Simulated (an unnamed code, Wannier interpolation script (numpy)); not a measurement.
## Strain and the Hall conductivities of MoP

Aim: follow the Hall conductivities of MoP as the cell is strained.

Program: the unnamed code. Level of theory: PBEsol, plane waves, spinors with spin–orbit coupling; Wannier interpolation. Results are calculated unless marked as measured.

## Step 1: Set-up

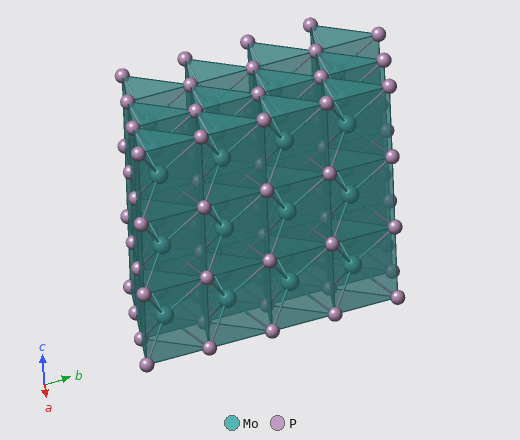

The cell as given, slightly off an axis (molybdenum teal, phosphorus pink). 2×3×2 cells are drawn. Some periodic images of atoms are drawn too.

The cell is taken from the Crystallography Open Database. 

## Step 2: SCF on spinors, the unnamed code

A spin Hall current needs spin–orbit coupling here, so the states are spinors from the start. The run fixes the density and the energy scale for the windows of the Wannier step. A path through the zone is solved too, as a test for the model.

input.yaml reads:

```yaml
crystal:
  lattice:
    - [3.223, 0.0, 0.0]
    - [-1.6115, 2.7911998764, 0.0]
    - [0.0, 0.0, 3.191]
  atoms:
    - { symbol: Mo, position: [0.0, 0.0, 0.0] }
    - { symbol: P, position: [0.3333333333, 0.6666666667, 0.5] }
kpoints:
  mp_grid: { grid: [8, 8, 7] }
  band_path:
    path:
      - [0.0, 0.0, 0.0]
      - [0.5, 0.0, 0.0]
      - [0.3333333333, 0.3333333333, 0.0]
      - [0.0, 0.0, 0.0]
      - [0.0, 0.0, 0.5]
      - [0.5, 0.0, 0.5]
    npoints: 15
scf:
  occupations: { method: fermi_dirac, width: 0.05 }
  n_extra_bands: 17
  max_iter: 120
hamiltonian:
  xc: pbesol
magnetization:
  noncollinear: true
  spin_orbit: true
output:
  write_bands: true
  eigenvalues: true
checkpoint:
  write: ck
```

Command:

```bash
> dft run input.yaml --threads 4 --pin off --max-ram 9216MiB --backend cpu --events-out ev --progress --plain --runs-dir out
```

Numbers of over 12 decimals in the logs are rounded to 6 here.

Log:

```text
scf.n_extra_bands = 17 over 19 filled bands (N_el = 19.0): the run solves 36 bands
Engine: dft, x86_64-unknown-linux-gnu
Pseudopotentials: kind: paw_fr
Pseudopotential: Mo, paw_fr, valence charge 14, recommended cutoff 420 eV (normal), Mo.paw#standard-fr
Pseudopotential: P, paw_fr, valence charge 5, recommended cutoff 420 eV (normal), P.paw#standard-fr
Functional definition: PBEsol
[...]
k-point 0: bands = [... 15 lower, 13.8808, 16.4569, 16.4569, 17.3848, 17.3848, 17.4835, 17.4835, 21.2806, ... 13 higher]
  k-point 1: bands = [... 15 lower, 14.0308, 16.3845, 16.3845, 16.7008, 16.7008, 16.7145, 16.8008, 21.6863, ... 13 higher]
  k-point 2: bands = [... 15 lower, 14.3651, 15.6711, 15.7326, 15.7326, 15.8084, 17.1024, 17.1024, 21.1591, ... 13 higher]
  k-point 39: bands = [... 15 lower, 13.6299, 15.7073, 15.7555, 18.7260, 18.7394, 20.2200, 20.2417, 20.5965, ... 13 higher]
[key lines of the parts left out:]
SCF converged after 7 iterations
Magnetization: |M| = 0.0000 μB,  M = (+0.0000, +0.0000, +0.0000) μB
Free energy (F): -5640.189922 eV
Fermi energy:    17.216598 eV
```

Run time: 2.4 s. Hardware: 4 threads of Intel Xeon Platinum 8559C (Emerald Rapids), shared host; peak memory 0.51 GiB.

This step gave:

- Fermi energy: 17.22 eV

The run, held to time reversal, converged; its Fermi energy lies at 17.22 eV on this program's zero.

## Step 3: Overlaps and projections

The dense sums are done on a tight-binding model made from this coarse mesh. The frozen window covers the Fermi energy, where the model has to be best; the outer window reaches high to give the trial orbitals states to project on.

Trial orbitals: Mo 5s, Mo 5p, Mo 4d, P 3s and P 3p (26 spinor functions). The windows are counted from the Fermi energy of the run before: outer to 42.1 eV above it, frozen to 3.0 eV.

input.yaml, the sections that differ from step 2:

```yaml
kpoints:
  mp_grid: { grid: [8, 8, 7] }
checkpoint:
  read: ck
output:
  wannier:
    kmesh: [5, 5, 4]
    projections:
      - { species: Mo, l: s, shell: 5 }
      - { species: Mo, l: p, shell: 5 }
      - { species: Mo, l: d, shell: 4 }
      - { species: P, l: s, shell: 3 }
      - { species: P, l: p, shell: 3 }
    seedname: w
    disentanglement: { window: [3.09, 59.34], frozen_window: [3.09, 20.22] }
# crystal, scf, hamiltonian, magnetization: as in step 2
```

Log:

```text
Mo: the file doesn't list 5p, so it is added from the neutral free atom; the dataset's partial waves leave at most 2.4e-3 of an orbital's norm unspanned inside its sphere
[...]
Crystal: 2 atoms, lattice volume = 28.706 Å³
Basis set: ecut = 420 eV, 551 PW (Γ)
Bands: 36, of which v1, the nominal top of the filled ones, is band 19 counted from 1 (18 counted from 0)
[...]
k-point 0: bands = [... 15 lower, 13.8808, 16.4569, 16.4569, 17.3848, 17.3848, 17.4835, 17.4835, 21.2806, ... 13 higher]
  k-point 1: bands = [... 15 lower, 14.0308, 16.3845, 16.3845, 16.7009, 16.7009, 16.7146, 16.8008, 21.6863, ... 13 higher]
  k-point 2: bands = [... 15 lower, 14.3651, 15.6712, 15.7327, 15.7327, 15.8085, 17.1024, 17.1024, 21.1591, ... 13 higher]
  k-point 39: bands = [... 15 lower, 13.6299, 15.7073, 15.7555, 18.7261, 18.7394, 20.2200, 20.2417, 20.5965, ... 13 higher]
[key lines of the parts left out:]
SCF converged after 2 iterations
Magnetization: |M| = 0.0000 μB,  M = (+0.0000, +0.0000, +0.0000) μB
Free energy (F): -5640.189922 eV
Fermi energy:    17.216631 eV
```

It took 7.5 s on 4 threads; peak memory 0.68 GiB.

The run warns that some states missed the solver's threshold; the test on the path below shows whether that reached the model.

The run wrote the overlaps, projections and energies for the next step.

## Step 4: Berry-phase sums

Now the model is summed over the zone. Several meshes show the convergence; the finer ones use the symmetry of the state to skip equivalent points.

A script picks the subspace from the projections, lowers the spread by a short descent, and takes spin and orbital operators from the orthonormalised projections. Pairs of states closer than 0.02 eV are damped in the spin and orbital sums (the key broadening serves the optics alone). Meshes are rounded to multiples of the Wannier mesh, and the results are averaged over the point group, which imposes its zeros and equalities. The tops of the windows are set anew from the energies on the Wannier mesh. The key l_leaves_out drops the listed p shells from the orbital operator. 

berry.in reads:

```
seed = w
model = projections
fermi_energy = 17.21660
temperature = 300
threads = 4
electrons = 11
meshes = 30 30 24  60 60 48  95 95 76
reduce_mesh = true
outer_window = 3.09 58.34
frozen_window = 3.09 20.22
subspace_iterations = 15
spread_steps = 150
start = atomic
l_leaves_out = 2  # p shells of the metals
broadening = 0.05
plane = -0.5 -0.0 -0.5  1 0 0  0 0 1
plane_points = 61
node_window = 0.2
node_mesh = 14
bands_file = bands.tsv
path = 0 0 0  0.5 0 0  0.33333333 0.33333333 0  0 0 0  0 0 0.5  0.5 0 0.5
check_window = 1.5
```

Command:

```bash
> python berry.py berry.in
```

Log:

```text
Wannier interpolation of Berry-phase quantities

 bands 78, functions 26, k-points 100 (5 5 4), neighbours 8
 states in the outer window: 60 to 68; frozen: 14 to 18
 subspace: Omega_I = 22.3653 A^2 after 15 iterations; least singular value of the projections 7.88e-02; spread descent 150 steps; share on the trial orbitals 0.9799
 total spread 28.4486 A^2
   n      centre (A)                     spread (A^2)
   1   -0.2527    0.5273    0.0398     1.2144
   2   -0.2530    0.5244    0.0421     1.2167
   3   -0.1810    0.2227   -0.6498     1.2174
   4   -0.1980    0.2260   -0.6477     1.2102
   5    0.6848    0.4967    0.1691     1.2220
   6    0.7159    0.4948    0.1445     1.2180
[...]
sums are averaged over 24 operations of the point group (12 with time reversal)
 Fermi level of the model for 11 electrons at 300 K: 17.1330 eV (-84 meV from the typed one)

 bands on the path within 1.5 eV of the Fermi level: miss against the run's own, r.m.s. 26.2 meV, largest 173 meV (640 levels)
 model ready after 13 s

 anomalous Hall conductivity at the Fermi level (S/cm)
   mesh            T = 0: yz          zx          xy    |  T: yz          zx          xy       seconds   points summed
   30   30   24          0.0         0.0         0.0  |         0.0         0.0         0.0       5.6     21600
   60   60   48          0.0         0.0         0.0  |         0.0         0.0         0.0       3.5     13300
   95   95   76          0.0         0.0         0.0  |         0.0         0.0         0.0      10.2     40000
 mesh 30 30 24: spin Hall z:xy x:yz y:zx     247.1     248.4     131.3; orbital    1482.4    2299.7    2993.9; Nernst   0.000   0.000   0.000
 mesh 60 60 48: spin Hall z:xy x:yz y:zx     254.1     251.9      62.3; orbital    1495.1    2298.4    2999.2; Nernst   0.000   0.000   0.000
 mesh 95 95 76: spin Hall z:xy x:yz y:zx     251.0     252.6      68.0; orbital    1499.5    2299.0    2995.9; Nernst   0.000   0.000   0.000
 largest part removed by the averaging on the shifted mesh 30 30 24 (noise of model and mesh): ahc 3, shc 41, ohc 30

 at the Fermi level, T = 300 K: states below 11.000, density of states 0.799 /eV a cell
[...]
plasma energies xx yy zz (eV):    5.152    5.152    6.011
[...]
spin Hall conductivity ((hbar/e) S/cm); rows current, columns field
   x         0.0        0.0        0.0
             0.0        0.0      252.6
             0.0      -68.0        0.0
   y         0.0        0.0     -252.6
             0.0        0.0        0.0
            68.0        0.0        0.0
   z         0.0      251.0        0.0
          -251.0        0.0        0.0
             0.0        0.0        0.0
 orbital (atom-centred) Hall conductivity ((hbar/e) S/cm); rows current, columns field
   x         0.0        0.0        0.0
             0.0        0.0     2299.0
             0.0    -2995.9        0.0
   y         0.0        0.0    -2299.0
             0.0        0.0        0.0
          2995.9        0.0        0.0
   z         0.0     1499.5        0.0
         -1499.5        0.0        0.0
             0.0        0.0        0.0
[...]
curvature map on 61 x 61 points: largest |Omega| x y z (A^2)       52.7       50.2      659.9

 touching points of neighbouring bands within 0.2 eV: 6 found (1 s; the search isn't exhaustive)
    k (fractional)              lower band  E-EF (eV)  Chern number
   0.0000   0.2000   0.0000       11       0.041 line or unresolved
   0.2000   0.0000   0.0000       11       0.041 line or unresolved
   0.0000  -0.2000   0.0000       11       0.041 line or unresolved
  -0.2000   0.0000   0.0000       11       0.041 line or unresolved
  -0.2000   0.2000   0.0000       11       0.041 line or unresolved
   0.2000  -0.2000   0.0000       11       0.041 line or unresolved

 done after 35 s
```

It took 35 s on 4 threads; peak memory 0.41 GiB; 98 s of CPU time.

Counting electrons on the dense mesh moves the Fermi energy by -84 meV from the typed one; the mesh and smearing of the self-consistent run and the miss of the model all enter. All sums of the script use the moved value.

The model follows the run's bands within 1.5 eV of the Fermi energy to 26 meV r.m.s. and 173 meV at worst, inside the 50 and 400 meV that were set as limits.

On the meshes from coarse to fine the spin Hall component z:xy at 300 K reads 247, 254 and 251 (hbar/e) S/cm. The last step changes it by about 1 %, so at the Fermi energy the sum has settled for this model.

T = 300 K, mesh [95, 95, 76]. The spin Hall conductivity by shift of the Fermi energy, zero at the neutral filling; values in (hbar/e) S/cm:

```tsv
shift of the Fermi energy (eV)	z:xy	x:yz	y:zx
-1.4	-88.6	-292	-228
-1.2	-17.7	-417	-247
-1.0	49.3	-138	-145
-0.8	106	232	234
-0.6	71.4	315	266
-0.4	149	385	264
-0.2	208	296	138
0.0	251	253	68.0
0.2	328	215	3.4
0.4	330	195	-19.3
0.6	244	125	-20.6
0.8	94.5	4.6	-57.4
1.0	-10.9	-15.7	-58.8
1.2	-208	7.40	-11.5
1.4	-73.9	-15.0	61.6
```

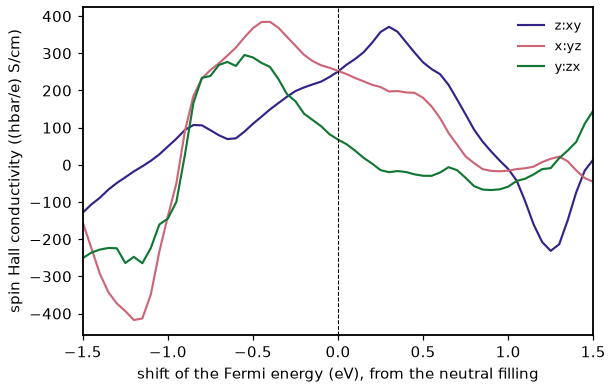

Spin Hall conductivity against shift of the Fermi energy.

## Step 5: The state with spin–orbit coupling, the unnamed code

The cell is changed (volume strain +0.060, counted from the unstrained cell), and the chain is run anew.

The cell differs from the one that the last finished run ended in (a 3.223 → 3.286 Å, b 3.223 → 3.286 Å, c 3.191 → 3.254 Å).

input.yaml, the sections that differ from step 3:

```yaml
crystal:
  lattice:
    - [3.28621213, 0.0, 0.0]
    - [-1.64310606, 2.84594318, 0.0]
    - [0.0, 0.0, 3.25358452]
  atoms:
    - { symbol: Mo, position: [0.0, 0.0, 0.0] }
    - { symbol: P, position: [0.3333333333, 0.6666666667, 0.5] }
kpoints:
  mp_grid: { grid: [7, 7, 7] }
  band_path:
    path:
      - [0.0, 0.0, 0.0]
      - [0.5000000006, 2.0e-10, 0.0]
      - [0.3333333338, 0.3333333331, 0.0]
      - [0.0, 0.0, 0.0]
      - [0.0, 0.0, 0.5]
      - [0.5000000006, 2.0e-10, 0.5]
    npoints: 15
output:
  write_bands: true
  eigenvalues: true
checkpoint:
  write: ck
# scf, hamiltonian, magnetization: as in step 3
```

Command:

```bash
> dft run input.yaml --threads 4 --pin off --max-ram 9216MiB --backend cpu --events-out ev --progress --plain --runs-dir out
```

Log:

```text
[...]
Crystal: 2 atoms, lattice volume = 30.429 Å³
Basis set: ecut = 420 eV, 611 PW (Γ)
Bands: 36, of which v1, the nominal top of the filled ones, is band 19 counted from 1 (18 counted from 0)
Symmetry: 12 space group operations + 12 with time reversal
[...]
k-points: 32 of 343 (time reversal used)
Projection manifold: j_resolved (fully-relativistic pseudo-atomic orbitals)
[...]
k-point 0: bands = [... 15 lower, 12.9138, 15.2283, 15.2283, 16.1732, 16.1732, 16.2713, 16.2713, 19.8331, ... 13 higher]
  k-point 1: bands = [... 15 lower, 13.0534, 15.1848, 15.1848, 15.5574, 15.5574, 15.5698, 15.6598, 20.1663, ... 13 higher]
  k-point 2: bands = [... 15 lower, 13.3618, 14.6186, 14.6873, 14.6873, 14.7601, 15.8922, 15.8922, 19.7421, ... 13 higher]
  k-point 31: bands = [... 15 lower, 12.5359, 14.5605, 14.6126, 17.4495, 17.4581, 18.6238, 18.6826, 18.8951, ... 13 higher]
[key lines of the parts left out:]
SCF converged after 8 iterations
Magnetization: |M| = 0.0000 μB,  M = (+0.0000, +0.0000, +0.0000) μB
Free energy (F): -5640.087497 eV
Fermi energy:    15.875937 eV
```

Elapsed: 2.2 s, on 4 threads; peak memory 0.5 GiB; 7.8 s of CPU time.

This step gave:

```yaml
fermi_energy: 15.88 eV
```

The run, held to time reversal, converged; its Fermi energy lies at 15.88 eV on this program's zero.

## Step 6: Overlaps and projections

The Wannier step is made anew for this run.

Trial orbitals: Mo 5s, Mo 5p, Mo 4d, P 3s and P 3p (26 spinor functions). The windows are counted from the Fermi energy of the run before: outer to 40.5 eV above it, frozen to 3.0 eV.

input.yaml, the sections that differ from step 5:

```yaml
kpoints:
  mp_grid: { grid: [7, 7, 7] }
checkpoint:
  read: ck
output:
  wannier:
    kmesh: [5, 5, 4]
    projections:
      - { species: Mo, l: s, shell: 5 }
      - { species: Mo, l: p, shell: 5 }
      - { species: Mo, l: d, shell: 4 }
      - { species: P, l: s, shell: 3 }
      - { species: P, l: p, shell: 3 }
    seedname: w
    disentanglement: { window: [2.3, 56.4], frozen_window: [2.3, 18.88] }
# crystal, scf, hamiltonian, magnetization: as in step 5
```

Log:

```text
[...]
Crystal: 2 atoms, lattice volume = 30.429 Å³
Basis set: ecut = 420 eV, 611 PW (Γ)
Bands: 36, of which v1, the nominal top of the filled ones, is band 19 counted from 1 (18 counted from 0)
Symmetry: 12 space group operations + 12 with time reversal
[...]
k-points: 32 of 343 (time reversal used)
Projection manifold: j_resolved (fully-relativistic pseudo-atomic orbitals)
[...]
k-point 0: bands = [... 15 lower, 12.9138, 15.2283, 15.2283, 16.1732, 16.1732, 16.2713, 16.2713, 19.8331, ... 13 higher]
  k-point 1: bands = [... 15 lower, 13.0534, 15.1848, 15.1848, 15.5574, 15.5574, 15.5698, 15.6598, 20.1663, ... 13 higher]
  k-point 2: bands = [... 15 lower, 13.3618, 14.6186, 14.6873, 14.6873, 14.7601, 15.8922, 15.8922, 19.7421, ... 13 higher]
  k-point 31: bands = [... 15 lower, 12.5359, 14.5605, 14.6126, 17.4495, 17.4582, 18.6238, 18.6826, 18.8951, ... 13 higher]
[key lines of the parts left out:]
SCF converged after 2 iterations
Magnetization: |M| = 0.0000 μB,  M = (+0.0000, +0.0000, +0.0000) μB
Free energy (F): -5640.087497 eV
Fermi energy:    15.875942 eV
```

The job ended after 7.4 s (4 threads; peak memory 0.69 GiB).

The run warns that some states missed the solver's threshold; the test on the path below shows whether that reached the model.

The run wrote the overlaps, projections and energies for the next step.

## Step 7: Berry-phase sums

The script again builds its own model from the overlaps and sums it.

berry.in reads:

```
seed = w
model = projections
fermi_energy = 15.87594
temperature = 300
threads = 4
electrons = 11
meshes = 30 30 24  60 60 48  90 90 72
reduce_mesh = true
outer_window = 2.3 55.70
frozen_window = 2.3 18.88
subspace_iterations = 15
spread_steps = 150
start = atomic
broadening = 0.2
plane = -0.5 -0.0 -0.5  1 0 0  0 0 1
plane_points = 61
node_window = 0.2
node_mesh = 14
bands_file = bands.tsv
path = 0 0 0  0.5 2e-10 0  0.33333333 0.33333333 0  0 0 0  0 0 0.5  0.5 2e-10 0.5
check_window = 1.5
```

Command:

```bash
> python berry.py berry.in
```

Log:

```text
Wannier interpolation of Berry-phase quantities

 bands 78, functions 26, k-points 100 (5 5 4), neighbours 8
 states in the outer window: 60 to 68; frozen: 14 to 18
 subspace: Omega_I = 22.6063 A^2 after 15 iterations; least singular value of the projections 8.58e-02; spread descent 150 steps; share on the trial orbitals 0.9812
 total spread 28.8296 A^2
   n      centre (A)                     spread (A^2)
   1   -0.2270    0.5401   -0.0768     1.2177
   2   -0.2256    0.5398   -0.0766     1.2172
   3   -0.1336    0.2801    0.6309     1.2361
   4   -0.1332    0.2802    0.6310     1.2361
   5    0.7452    0.4605   -0.0974     1.2465
   6    0.7454    0.4595   -0.0970     1.2467
[...]
sums are averaged over 24 operations of the point group (12 with time reversal)
 Fermi level of the model for 11 electrons at 300 K: 15.9620 eV (+86 meV from the typed one)

 bands on the path within 1.5 eV of the Fermi level: miss against the run's own, r.m.s. 14.4 meV, largest 46 meV (721 levels)
 model ready after 12 s

 anomalous Hall conductivity at the Fermi level (S/cm)
   mesh            T = 0: yz          zx          xy    |  T: yz          zx          xy       seconds   points summed
   30   30   24          0.0         0.0         0.0  |         0.0         0.0         0.0       5.8     21600
   60   60   48          0.0         0.0         0.0  |         0.0         0.0         0.0       3.6     13300
   90   90   72          0.0         0.0         0.0  |         0.0         0.0         0.0       9.8     37000
 mesh 30 30 24: spin Hall z:xy x:yz y:zx     270.5     243.3      98.8; orbital    1820.2    2382.8    3180.3; Nernst   0.000   0.000   0.000
 mesh 60 60 48: spin Hall z:xy x:yz y:zx     265.6     231.8      45.9; orbital    1838.7    2382.7    3186.6; Nernst   0.000   0.000   0.000
 mesh 90 90 72: spin Hall z:xy x:yz y:zx     266.9     230.4      58.3; orbital    1842.2    2383.3    3185.7; Nernst   0.000   0.000   0.000
 largest part removed by the averaging on the shifted mesh 30 30 24 (noise of model and mesh): ahc 4, shc 34, ohc 36

 at the Fermi level, T = 300 K: states below 11.000, density of states 0.853 /eV a cell
[...]
plasma energies xx yy zz (eV):    4.882    4.882    5.722
[...]
spin Hall conductivity ((hbar/e) S/cm); rows current, columns field
   x         0.0        0.0        0.0
             0.0        0.0      230.4
             0.0      -58.3        0.0
   y         0.0        0.0     -230.4
             0.0        0.0        0.0
            58.3        0.0        0.0
   z         0.0      266.9        0.0
          -266.9        0.0        0.0
             0.0        0.0        0.0
 orbital (atom-centred) Hall conductivity ((hbar/e) S/cm); rows current, columns field
   x         0.0        0.0        0.0
             0.0        0.0     2383.3
             0.0    -3185.7        0.0
   y         0.0        0.0    -2383.3
             0.0        0.0        0.0
          3185.7        0.0        0.0
   z         0.0     1842.2        0.0
         -1842.2        0.0        0.0
             0.0        0.0        0.0
[...]
curvature map on 61 x 61 points: largest |Omega| x y z (A^2)       82.1       15.5      240.9

 touching points of neighbouring bands within 0.2 eV: 7 found (1 s; the search isn't exhaustive)
    k (fractional)              lower band  E-EF (eV)  Chern number
   0.0085   0.0089  -0.0702       11       0.033 line or unresolved
  -0.0773  -0.0011   0.2684       13       0.185 line or unresolved
  -0.2000   0.0000   0.0000       11       0.028 line or unresolved
   0.0000   0.2000   0.0000       11       0.028 line or unresolved
   0.2000   0.0000   0.0000       11       0.028 line or unresolved
  -0.2000   0.2000   0.0000       11       0.028 line or unresolved
   0.2000  -0.2000   0.0000       11       0.028 line or unresolved

 done after 34 s
```

Elapsed: 35 s, on 4 threads; peak memory 0.41 GiB; 98 s of CPU time.

Counting electrons on the dense mesh moves the Fermi energy by +86 meV from the typed one; the mesh and smearing of the self-consistent run and the miss of the model all enter. All sums of the script use the moved value.

The model follows the run's bands within 1.5 eV of the Fermi energy to 14 meV r.m.s. and 46 meV at worst, inside the 50 and 400 meV that were set as limits.

On the meshes from coarse to fine the spin Hall component z:xy at 300 K reads 270, 266 and 267 (hbar/e) S/cm. The last step changes it by under 1 %, so at the Fermi energy the sum has settled for this model.

[end of part 1 of 2]

[Logs and program files are shortened in this print: banners, set-up blocks, solver, clock and traceback lines can be left out without a mark of their own.]

[Logs are printed without paths, hosts, clocks, repeated set-up lines and the standing remarks that a program may print on its own settings, such as how far it seeks lower states.]

[Hosts, paths, dates, database ids (printed as entryN), source tags and the programs' standing remarks are cut or masked in the printed files.]

[Where a cell is said to come from a database of computed structures, the database is the Materials Project.]

[Lattice constants of own cells that a recipe calls measured were typed without a cited source.]
